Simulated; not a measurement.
# V_K-H (0) in a 54-atom cell of KF (Fm-3m)

Wanted: the geometry of V_K-H at charge 0 in KF (Fm-3m), and the states that it brings. We take a cell of 54 host atoms with 1 K taken out and 1 H put in.

Method: plane-wave PAW DFT, PBEsol; relaxation and single points of a defect supercell.

### 1. The structure

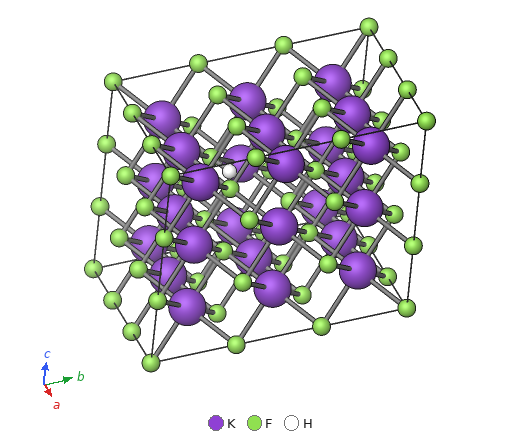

The cell as given, slightly off an axis (potassium purple, fluorine green, hydrogen white). Bonds to atoms that aren't drawn are left out. Some periodic images of atoms are drawn too.

The cell holds 54 atoms: 26 K, 27 F and 1 H. Its edges and angles: a = 11.262 Å, b = 11.262 Å, c = 11.262 Å, α = 60.0°, β = 60.0°, γ = 60.0°. It derives from KF (space group Fm-3m). Nearest the centre at fractional (0.667, 0.667, 0.333): H54 at 1.65 Å, F28 at 2.65 Å, F34 at 2.65 Å, F32 at 2.65 Å, F44 at 2.65 Å, F46 at 2.65 Å, F50 at 2.65 Å, K13 at 3.75 Å.

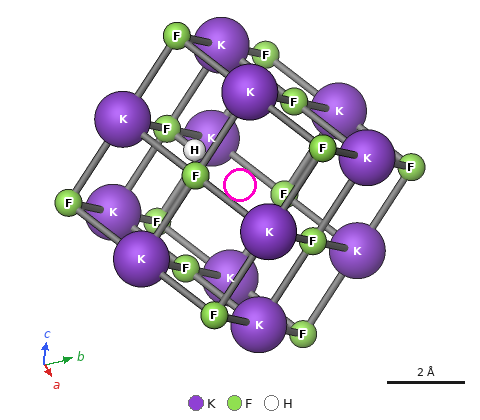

The atoms within 5 Å of the centre. A ring marks the centre wherever it is empty.

The host's dielectric constants go in as inputs: 2.02 for the electrons alone, 6.21 with the ions, from a response run on this crystal (DFPT, PBEsol) at that run's own cell.

The cell's shortest repeat is 11.3 Å.

### 2. Relaxation, PBEsol

Random displacements of about 0.05 Å break the site symmetry at the start, so that the relaxation can reach a distorted minimum if there is one. Forces are taken at one point at (¼, ¼, ¼).

q0.relax/input.yaml reads:

```yaml
crystal:
  lattice:
    - [0.0, 7.9632402, 7.9632402]
    - [7.9632402, 0.0, 7.9632402]
    - [7.9632402, 7.9632402, 0.0]
  atoms:
    - { symbol: K, position: [0.0, 0.0, 0.0] }
    - { symbol: F, position: [0.16666667, 0.16666667, 0.16666667] }
    - { symbol: K, position: [0.0, 0.0, 0.33333333] }
    - { symbol: F, position: [0.16666667, 0.16666667, 0.5] }
    - { symbol: K, position: [0.0, 0.0, 0.66666667] }
    - { symbol: F, position: [0.16666667, 0.16666667, 0.83333333] }
    - { symbol: K, position: [0.0, 0.33333333, 0.0] }
    - { symbol: F, position: [0.16666667, 0.5, 0.16666667] }
    - { symbol: K, position: [0.0, 0.33333333, 0.33333333] }
    - { symbol: F, position: [0.16666667, 0.5, 0.5] }
    - { symbol: K, position: [0.0, 0.33333333, 0.66666667] }
    - { symbol: F, position: [0.16666667, 0.5, 0.83333333] }
    - { symbol: K, position: [0.0, 0.66666667, 0.0] }
    - { symbol: F, position: [0.16666667, 0.83333333, 0.16666667] }
    - { symbol: K, position: [0.0, 0.66666667, 0.33333333] }
    - { symbol: F, position: [0.16666667, 0.83333333, 0.5] }
    - { symbol: K, position: [0.0, 0.66666667, 0.66666667] }
    - { symbol: F, position: [0.16666667, 0.83333333, 0.83333333] }
    - { symbol: K, position: [0.33333333, 0.0, 0.0] }
    - { symbol: F, position: [0.5, 0.16666667, 0.16666667] }
    - { symbol: K, position: [0.33333333, 0.0, 0.33333333] }
    - { symbol: F, position: [0.5, 0.16666667, 0.5] }
    - { symbol: K, position: [0.33333333, 0.0, 0.66666667] }
    - { symbol: F, position: [0.5, 0.16666667, 0.83333333] }
    - { symbol: K, position: [0.33333333, 0.33333333, 0.0] }
    - { symbol: F, position: [0.5, 0.5, 0.16666667] }
    - { symbol: K, position: [0.33333333, 0.33333333, 0.33333333] }
    - { symbol: F, position: [0.5, 0.5, 0.5] }
    - { symbol: K, position: [0.33333333, 0.33333333, 0.66666667] }
    - { symbol: F, position: [0.5, 0.5, 0.83333333] }
    - { symbol: K, position: [0.33333333, 0.66666667, 0.0] }
    - { symbol: F, position: [0.5, 0.83333333, 0.16666667] }
    - { symbol: K, position: [0.33333333, 0.66666667, 0.33333333] }
    - { symbol: F, position: [0.5, 0.83333333, 0.5] }
    - { symbol: K, position: [0.33333333, 0.66666667, 0.66666667] }
    - { symbol: F, position: [0.5, 0.83333333, 0.83333333] }
    - { symbol: K, position: [0.66666667, 0.0, 0.0] }
    - { symbol: F, position: [0.83333333, 0.16666667, 0.16666667] }
    - { symbol: K, position: [0.66666667, 0.0, 0.33333333] }
    - { symbol: F, position: [0.83333333, 0.16666667, 0.5] }
    - { symbol: K, position: [0.66666667, 0.0, 0.66666667] }
    - { symbol: F, position: [0.83333333, 0.16666667, 0.83333333] }
    - { symbol: K, position: [0.66666667, 0.33333333, 0.0] }
    - { symbol: F, position: [0.83333333, 0.5, 0.16666667] }
    - { symbol: K, position: [0.66666667, 0.33333333, 0.33333333] }
    - { symbol: F, position: [0.83333333, 0.5, 0.5] }
    - { symbol: K, position: [0.66666667, 0.33333333, 0.66666667] }
    - { symbol: F, position: [0.83333333, 0.5, 0.83333333] }
    - { symbol: K, position: [0.66666667, 0.66666667, 0.0] }
    - { symbol: F, position: [0.83333333, 0.83333333, 0.16666667] }
    - { symbol: F, position: [0.83333333, 0.83333333, 0.5] }
    - { symbol: K, position: [0.66666667, 0.66666667, 0.66666667] }
    - { symbol: F, position: [0.83333333, 0.83333333, 0.83333333] }
    - { symbol: H, position: [0.562789, 0.562789, 0.437211] }
  host:
    repeats: [3, 3, 3]
    atoms:
      - { symbol: K, position: [0.0, 0.0, 0.0] }
      - { symbol: F, position: [0.5, 0.5, 0.5] }
basis:
  ecutwfc: 420
  xc_grid: 2
hamiltonian:
  xc: pbesol
  pseudopotentials: { kind: paw, paw: { folder: soft_1 }, xc_functional: pbe }
kpoints:
  mp_grid: { grid: [1, 1, 1], shift: [0.25, 0.25, 0.25] }
scf:
  occupations: { method: fixed }
  max_iter: 80
output:
  forces: true
  charged_corrections:
    epsilon: 2.02
    static_epsilon: 6.21
    defect_position: [0.666667, 0.666667, 0.333333]
relax:
  f_tol: 0.02
  max_steps: 80
  random_displacement: { amplitude: 0.05, seed: 6778 }
checkpoint:
  write: "../q0.relax.run"
  compress: false
  write_wavefunctions: true
  write_every: 100000
```

Launch:

```sh
$ dft run input.yaml --threads 4 --pin off --max-ram 7536MiB --backend cpu --events-out ev --progress --plain --runs-dir out
```

Numbers of over 12 decimals in the logs are rounded to 6 here.

Log:

```text
[... repeated set-up lines and file paths are left out, and long positions are rounded to six places ...]
Engine: dft, aarch64-unknown-linux-gnu
Pseudopotentials: kind: paw
Pseudopotential: K, paw, valence charge 9, recommended cutoff 420 eV (normal), soft_1/K.paw
Pseudopotential: F, paw, valence charge 7, recommended cutoff 420 eV (normal), soft_1/F.paw
Pseudopotential: H, paw, valence charge 1, recommended cutoff 420 eV (normal), soft_1/H.paw
Functional definition: PBEsol
  exchange = pbesol_x
  correlation = pbesol_c
Crystal: 54 atoms, lattice volume = 1009.949 Å³
Basis set: ecut = 420 eV, 19795 PW (Γ), exchange–correlation on 160×160×160 points (8 copies of the dense FFT grid, shifted against one another)
Bands: 266, of which v1, the nominal top of the filled ones, is band 212 counted from 1 (211 counted from 0)
Symmetry: 1 space group operations
k-points: 1
Non-local potential: K, projectors of the file, l = 0: 3, l = 1: 2, l = 2: 2
Non-local potential: F, projectors of the file, l = 0: 2, l = 1: 2, l = 2: 1
Non-local potential: H, projectors of the file, l = 0: 2, l = 1: 1
PAW form: soft (Blöchl's): semilocal exchange-correlation on the pseudo side does not see the compensation charge
PAW frozen core: K, regenerated for the run's functional, and the local potential with it (the file was generated under x = pbe(κ = 0.804, μ = 0.219515), c = pbe(β = 0.066725))
PAW frozen core: F, regenerated for the run's functional, and the local potential with it (the file was generated under x = pbe(κ = 0.804, μ = 0.219515), c = pbe(β = 0.066725))
PAW one-centre angular grid: K, 110 points (default); XC on 64 Gauss nodes
PAW one-centre angular grid: F, 110 points (default); XC on 64 Gauss nodes
PAW one-centre angular grid: H, 110 points (default); XC on 64 Gauss nodes
Initial density: superposition of atomic densities (chi_scale 0.1, normalization cell, long waves kept (reshape's long-wave potential 0.37 eV rms))
Initial wavefunctions: pseudopotential atomic-orbital guess
Functional: x = pbesol(κ = 0.804, μ = 0.123457), c = pbesol(β = 0.046)
SCF iter   1: F=—  HF=-61201.704539 eV  |F-HF|=—  |Δ(HF+E_count)|=         —  Δρ=2.07e-1  dr2=3.85e2  ethr=3.10e-3  ⟨swp⟩=14.0  Hψ=1089  notcnv=0  defer=51
preconditioner: auto → Resta (q_TF=auto, 2.361 Å⁻¹)  ε∞=3.2  [insulator: Δε(μ)=1.284 eV  Ē_g=15.131 eV  n_scr=228 (ndim 8)  ℏωp=22.5 eV  f_vac=0.007  ε∞_Penn≈3.2]
SCF iter   2: F=—  HF=-61127.158550 eV  |F-HF|=—  |Δ(HF+E_count)|=    7.45e1  Δρ=1.04e-1  dr2=6.14e1  ethr=3.10e-3  ⟨swp⟩=5.0  Hψ=590  notcnv=0  defer=52
SCF iter   3: F=—  HF=-61112.296348 eV  |F-HF|=—  |Δ(HF+E_count)|=    1.49e1  Δρ=2.45e-2  dr2=6.82e0  ethr=3.10e-3  ⟨swp⟩=4.0  Hψ=476  notcnv=0  defer=50
SCF iter   4: F=—  HF=-61111.144864 eV  |F-HF|=—  |Δ(HF+E_count)|=    1.15e0  Δρ=8.82e-3  dr2=9.04e-1  ethr=1.61e-3  ⟨swp⟩=4.0  Hψ=503  notcnv=0  defer=52
SCF iter   5: F=—  HF=-61111.095187 eV  |F-HF|=—  |Δ(HF+E_count)|=   4.97e-2  Δρ=3.64e-3  dr2=8.62e-2  ethr=2.13e-4  ⟨swp⟩=4.0  Hψ=481  notcnv=0  defer=52
SCF iter   6: F=—  HF=-61111.093465 eV  |F-HF|=—  |Δ(HF+E_count)|=   1.72e-3  Δρ=1.63e-3  dr2=2.12e-2  ethr=2.03e-5  ⟨swp⟩=3.0  Hψ=554  notcnv=0  defer=52
SCF iter   7: F=—  HF=-61111.093268 eV  |F-HF|=—  |Δ(HF+E_count)|=   1.97e-4  Δρ=3.83e-4  dr2=2.03e-3  ethr=4.99e-6  ⟨swp⟩=4.0  Hψ=408  notcnv=0  defer=52
SCF iter   8: F=—  HF=-61111.096004 eV  |F-HF|=—  |Δ(HF+E_count)|=   2.74e-3  Δρ=4.28e-4  dr2=1.12e-3  ethr=4.79e-7  ⟨swp⟩=3.0  Hψ=474  notcnv=0  defer=52
SCF iter   9: F=—  HF=-61111.095831 eV  |F-HF|=—  |Δ(HF+E_count)|=   1.73e-4  Δρ=5.62e-5  dr2=3.56e-5  ethr=2.65e-7  ⟨swp⟩=2.0  Hψ=406  notcnv=0  defer=52
SCF iter  10: F=-61111.095914 eV  HF=-61111.095909 eV  |F-HF|=4.76e-6  |Δ(HF+E_count)|=   7.84e-5  Δρ=1.90e-5  dr2=4.03e-6  ethr=2.36e-9  ⟨swp⟩=4.0  Hψ=853  notcnv=0
SCF 1 converged in 10 iterations: F = -61111.095914 eV  dr2 = 4.03e-6
  greatest PAW one-centre occupation: 0.987 electrons in one spin orbital (limit 2), on the K atom at site 44 (counted from 0), in its partial waves of l = 0
relax step   1: F+E_penalty+E_count = -61111.09591382 eV  Δ(F+E_penalty+E_count) = +0.000e0 eV  max|allowed force component| = 2.668e0 eV/Å  Δτ_max = 0.0000 Å  (10 SCF iters, dr2 threshold 1.00e-5 eV, accepted)
[... the SCF cycles and remarks between the steps are left out from here to the last step ...]
relax step   2: F+E_penalty+E_count = -61112.07541191 eV  Δ(F+E_penalty+E_count) = -9.795e-1 eV  max|allowed force component| = 1.541e0 eV/Å  Δτ_max = 0.1904 Å  (7 SCF iters, dr2 threshold 1.00e-4 eV, accepted)
relax step   3: F+E_penalty+E_count = -61112.23998196 eV  Δ(F+E_penalty+E_count) = -1.646e-1 eV  max|allowed force component| = 4.567e-1 eV/Å  Δτ_max = 0.1976 Å  (7 SCF iters, dr2 threshold 1.00e-4 eV, accepted)
relax step   4: F+E_penalty+E_count = -61112.31479839 eV  Δ(F+E_penalty+E_count) = -7.482e-2 eV  max|allowed force component| = 2.308e-1 eV/Å  Δτ_max = 0.1950 Å  (7 SCF iters, dr2 threshold 1.83e-5 eV, accepted)
relax step   5: F+E_penalty+E_count = -61112.35472951 eV  Δ(F+E_penalty+E_count) = -3.993e-2 eV  max|allowed force component| = 5.092e-2 eV/Å  Δτ_max = 0.1947 Å  (7 SCF iters, dr2 threshold 4.68e-6 eV, accepted)
relax step   6: F+E_penalty+E_count = -61112.37043225 eV  Δ(F+E_penalty+E_count) = -1.570e-2 eV  max|allowed force component| = 1.736e-1 eV/Å  Δτ_max = 0.1667 Å  (9 SCF iters, accepted)
relax step   7: F+E_penalty+E_count = -61112.39081429 eV  Δ(F+E_penalty+E_count) = -2.038e-2 eV  max|allowed force component| = 4.562e-1 eV/Å  Δτ_max = 0.1951 Å  (7 SCF iters, dr2 threshold 1.88e-6 eV, accepted)
relax step   8: F+E_penalty+E_count = -61112.44159342 eV  Δ(F+E_penalty+E_count) = -5.078e-2 eV  max|allowed force component| = 5.378e-1 eV/Å  Δτ_max = 0.1954 Å  (6 SCF iters, dr2 threshold 1.00e-4 eV, accepted)
relax step   9: F+E_penalty+E_count = -61112.55098890 eV  Δ(F+E_penalty+E_count) = -1.094e-1 eV  max|allowed force component| = 4.303e-1 eV/Å  Δτ_max = 0.1919 Å  (6 SCF iters, dr2 threshold 1.00e-4 eV, accepted)
relax step  10: F+E_penalty+E_count = -61112.70440811 eV  Δ(F+E_penalty+E_count) = -1.534e-1 eV  max|allowed force component| = 6.566e-1 eV/Å  Δτ_max = 0.1913 Å  (6 SCF iters, dr2 threshold 1.00e-4 eV, accepted)
relax step  11: F+E_penalty+E_count = -61112.78900499 eV  Δ(F+E_penalty+E_count) = -8.460e-2 eV  max|allowed force component| = 7.688e-1 eV/Å  Δτ_max = 0.1346 Å  (5 SCF iters, dr2 threshold 1.00e-4 eV, accepted)
relax step  12: F+E_penalty+E_count = -61112.87479815 eV  Δ(F+E_penalty+E_count) = -8.579e-2 eV  max|allowed force component| = 5.831e-1 eV/Å  Δτ_max = 0.1940 Å  (6 SCF iters, dr2 threshold 1.00e-4 eV, accepted)
relax step  13: F+E_penalty+E_count = -61112.87680234 eV  Δ(F+E_penalty+E_count) = -2.004e-3 eV  max|allowed force component| = 3.212e-1 eV/Å  Δτ_max = 0.1999 Å  (6 SCF iters, dr2 threshold 1.00e-4 eV, accepted)
relax step  14: F+E_penalty+E_count = -61112.91513008 eV  Δ(F+E_penalty+E_count) = -3.833e-2 eV  max|allowed force component| = 2.238e-1 eV/Å  Δτ_max = 0.1487 Å  (6 SCF iters, dr2 threshold 3.13e-5 eV, accepted)
relax step  15: F+E_penalty+E_count = -61112.92074987 eV  Δ(F+E_penalty+E_count) = -5.620e-3 eV  max|allowed force component| = 6.221e-2 eV/Å  Δτ_max = 0.0658 Å  (5 SCF iters, dr2 threshold 1.52e-5 eV, accepted)
relax step  16: F+E_penalty+E_count = -61112.92154813 eV  Δ(F+E_penalty+E_count) = -7.983e-4 eV  max|allowed force component| = 4.099e-3 eV/Å  Δτ_max = 0.0322 Å  (7 SCF iters, accepted)
relax step  17: F+E_penalty+E_count = -61112.92179454 eV  Δ(F+E_penalty+E_count) = -2.464e-4 eV  max|allowed force component| = 1.815e-2 eV/Å  Δτ_max = 0.0437 Å  (7 SCF iters, accepted)
relax step  18: F+E_penalty+E_count = -61112.92140377 eV  Δ(F+E_penalty+E_count) = +3.908e-4 eV  max|allowed force component| = 2.197e-2 eV/Å  Δτ_max = 0.0589 Å  (8 SCF iters, rejected (line search))
SCF iter   1: F=—  HF=-61112.923634 eV  |F-HF|=—  |Δ(HF+E_count)|=         —  Δρ=1.90e-3  dr2=1.22e-2  ethr=2.60e-5  ⟨swp⟩=5.0  Hψ=629  notcnv=0  defer=52
SCF iter   2: F=—  HF=-61112.920860 eV  |F-HF|=—  |Δ(HF+E_count)|=   2.77e-3  Δρ=9.33e-4  dr2=2.28e-3  ethr=2.88e-6  ⟨swp⟩=3.0  Hψ=472  notcnv=0  defer=52
SCF iter   3: F=—  HF=-61112.920547 eV  |F-HF|=—  |Δ(HF+E_count)|=   3.13e-4  Δρ=2.51e-4  dr2=2.82e-4  ethr=5.38e-7  ⟨swp⟩=3.0  Hψ=408  notcnv=0  defer=52
SCF iter   4: F=—  HF=-61112.920469 eV  |F-HF|=—  |Δ(HF+E_count)|=   7.89e-5  Δρ=6.93e-5  dr2=1.51e-5  ethr=6.66e-8  ⟨swp⟩=3.0  Hψ=335  notcnv=0  defer=49
SCF iter   5: F=—  HF=-61112.921950 eV  |F-HF|=—  |Δ(HF+E_count)|=   1.48e-3  Δρ=1.06e-5  dr2=1.20e-6  ethr=3.56e-9  ⟨swp⟩=3.0  Hψ=407  notcnv=0  defer=49
SCF iter   6: F=—  HF=-61112.921950 eV  |F-HF|=—  |Δ(HF+E_count)|=   7.31e-7  Δρ=4.27e-6  dr2=1.42e-7  ethr=2.82e-10  ⟨swp⟩=3.0  Hψ=406  notcnv=0  defer=49
SCF iter   7: F=-61112.921950 eV  HF=-61112.921950 eV  |F-HF|=4.63e-8  |Δ(HF+E_count)|=   7.06e-8  Δρ=3.48e-6  dr2=7.27e-8  ethr=2.36e-11  ⟨swp⟩=4.0  Hψ=773  notcnv=0
SCF 19 converged in 7 iterations: F = -61112.921950 eV  dr2 = 7.27e-8
relax step  19: F+E_penalty+E_count = -61112.92195034 eV  Δ(F+E_penalty+E_count) = -1.558e-4 eV  max|allowed force component| = 8.317e-3 eV/Å  Δτ_max = 0.0288 Å  (7 SCF iters, accepted)
NSCF: frozen V_eff on 1 k-points
the band table was solved once a step of the walk had ended and its energy, with any forces and stress, was formed, with the checks that follow a solve (1151 applications of the Hamiltonian). They found nothing against the state; [...]
SCF converged after 7 iterations
Free energy (F): -61112.921950 eV
Harris-Foulkes:  -61112.921950 eV  (|F-HF|=4.63e-8)
Internal energy: -61112.921950 eV  (E = F + TS)
E sigma→0 (E₀):  -61112.921950 eV
Fermi energy:    1.506857 eV
--- Per-component energies (eV) ---
  E_band       = -3352.636243
  E_kinetic    = 11993.035707
  E_local      = -30180.411915  (includes V_loc(G=0)·N_el)
  E_nonlocal   = 2711.624437
  E_hartree    = 10907.273900
  E_xc         = -5564.371618
  E_vxc        = -6962.417771  (∫ρ·V_xc dr)
  E_paw        = -25154.897014  (= ΣΔE_a)
  E_vpaw       = -2729.018121  (= ΣTr[D̂ρ^β])
  E_aug_tail   = 0.017941  (compensation charges beyond the density's cutoff)
  E_ewald      = -25829.144357
  E_core_change = 3.950969  (= ΣΔE_core)
  E_smearing   = -0.000000  (= −TS)
  E_closure    = -0.000000  (closes the sum)
  Σ components = -61112.921950   (vs F -61112.921950, Δ=0.00e0)
--- Forces (eV/Å), atoms counted from 1 ---
  atom   1  K     -0.00018630    -0.00025918     0.00005660
  atom   2  F      0.00019123    -0.00029081     0.00015597
  [... 25 atoms left out ...]
  atom  28  F     -0.00049070    -0.00285519     0.00004888
  [... 3 atoms left out ...]
  atom  32  F     -0.00005686    -0.00001548    -0.00032861
  atom  33  K     -0.00010591     0.00051129     0.00255614
  atom  34  F      0.00134001     0.00042423    -0.00055312
  [... 9 atoms left out ...]
  atom  44  F     -0.00113692     0.00027196    -0.00040240
  atom  45  K      0.00096374     0.00058876     0.00122136
  atom  46  F      0.00070341    -0.00754358    -0.00335391
  atom  47  K     -0.00014425     0.00149206    -0.00119915
  [... 2 atoms left out ...]
  atom  50  F     -0.00005369     0.00025935     0.00077472
  [... 3 atoms left out ...]
  atom  54  H     -0.00040600     0.00831703     0.00631484
  max |Σ_I F_I| component: 2.16e-5 eV/Å
--- Band table (eV) ---
  k-point 0: bands = ["-24.9161", "-24.8949", "-24.7505", "-24.7339", [... 258 left out ...] "11.8100", "11.8228", "11.8900", "12.0627"]
--- Relaxed structure (19 steps of the walk, 18 accepted, 0 SCFs on fresh bases) ---
  F+E_penalty+E_count = -61112.92195034 eV   max|allowed force component| = 8.317e-3 eV/Å
  atoms:
    - { symbol: K, position: [0.003390, 0.001844, -0.002456] }
    - { symbol: F, position: [0.162041, 0.165463, 0.167442] }
    [... 25 atoms left out ...]
    - { symbol: F, position: [0.563210, 0.517802, 0.481655] }
    [... 3 atoms left out ...]
    - { symbol: F, position: [0.483432, 0.845211, 0.154176] }
    - { symbol: K, position: [0.336686, 0.672713, 0.326665] }
    - { symbol: F, position: [0.483265, 0.850472, 0.512222] }
    [... 9 atoms left out ...]
    - { symbol: F, position: [0.846588, 0.487142, 0.148908] }
    - { symbol: K, position: [0.675605, 0.334358, 0.326900] }
    - { symbol: F, position: [0.768160, 0.517220, 0.482108] }
    - { symbol: K, position: [0.664956, 0.304088, 0.695291] }
    [... 2 atoms left out ...]
    - { symbol: F, position: [0.846230, 0.845242, 0.154135] }
    [... 3 atoms left out ...]
    - { symbol: H, position: [0.665397, 0.528012, 0.471392] }
```

Run time: 3.3 min. Hardware: 4 threads of Arm Neoverse V1, shared host; peak memory 1.8 GiB; 12 min of CPU time.

The steps of the relaxation:

| step | energy less that of the first step (eV) | largest force component (eV/Å) |
| --- | --- | --- |
| 1 | 0.0000 | 2.6682 |
| 2 | -0.9795 | 1.5413 |
| 3 | -1.1441 | 0.4567 |
| 4 | -1.2189 | 0.2308 |
| 5 | -1.2588 | 0.0509 |
| 6 | -1.2745 | 0.1736 |
| 7 | -1.2949 | 0.4562 |
| 8 | -1.3457 | 0.5378 |
| 9 | -1.4551 | 0.4303 |
| 10 | -1.6085 | 0.6566 |
| 11 | -1.6931 | 0.7688 |
| 12 | -1.7789 | 0.5831 |
| 13 | -1.7809 | 0.3212 |
| 14 | -1.8192 | 0.2238 |
| 15 | -1.8248 | 0.0622 |
| 16 | -1.8256 | 0.0041 |
| 17 | -1.8259 | 0.0182 |
| 18 | -1.8255 | 0.0220 |
| 19 | -1.8260 | 0.0083 |

Relaxation step 18 was tried and not accepted.

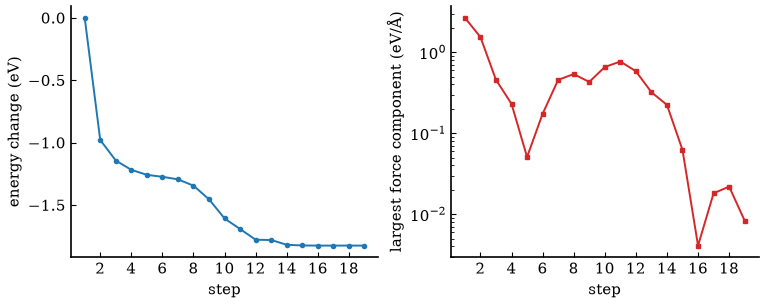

Energy and largest force along the relaxation.

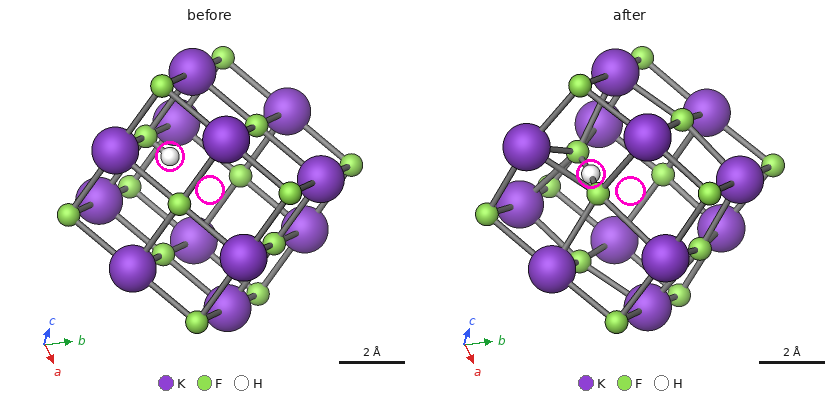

Before and after: the atoms that start within 5 Å of the centre. H54, which moves most, is ringed if it is among them. A ring with no atom in it marks the empty centre.

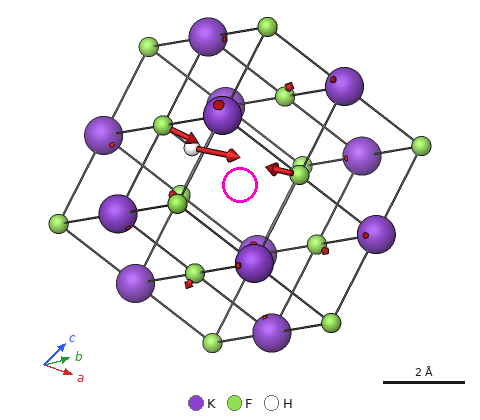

Displacements in the relaxation from the typed sites near the centre, scaled, the mean shift taken out; the longest in the cell stands for 1.22 Å. A ring marks the centre wherever it is empty.

The atoms that moved most (Å, from the sites as typed, ahead of the random displacement, the mean shift of all atoms taken out):

| atom | dx | dy | dz | length |
| --- | --- | --- | --- | --- |
| H54 | 0.000 | 1.089 | 0.543 | 1.217 |
| F46 | 0.000 | -0.662 | -0.379 | 0.763 |
| F28 | 0.001 | 0.357 | 0.648 | 0.740 |
| K47 | 0.000 | 0.214 | -0.244 | 0.324 |
| F44 | -0.239 | -0.037 | 0.006 | 0.242 |
| F34 | 0.239 | -0.037 | 0.006 | 0.242 |
| F32 | 0.000 | -0.232 | -0.034 | 0.235 |
| F50 | 0.000 | 0.002 | 0.200 | 0.200 |

The largest force component ends at 0.0083 eV/Å, within the tolerance of 0.02 eV/Å. The energy fell by 1.83 eV, counted from the randomly displaced start.

Neighbours of the ideal centre at the end:

```csv
atom,distance (Å)
H54,1.558
F46,2.029
F28,2.041
F50,2.852
F32,2.886
F34,2.888
F44,2.898
K37,3.578
```

Neighbours of the added atoms: H54: F28 1.16, F46 1.16, K47 2.52 Å.

Among the atoms that came to bonding distance: F46–H54 1.16 Å (from 3.13).

(Part 1 of 2 ends here.)

[Logs are printed without paths, hosts, clocks, repeated set-up lines and the standing remarks that a program may print on its own settings, such as how far it seeks lower states.]

[Hosts, paths, dates, database ids (printed as entryN), source tags and the programs' standing remarks are cut or masked in the printed files.]

[A defect's name tells the site on which it was built; relaxed atoms can leave that site.]

[For some hosts the program warned that the k-mesh of the response run may be too coarse for force constants and the static dielectric constant; such warnings are not shown here.]
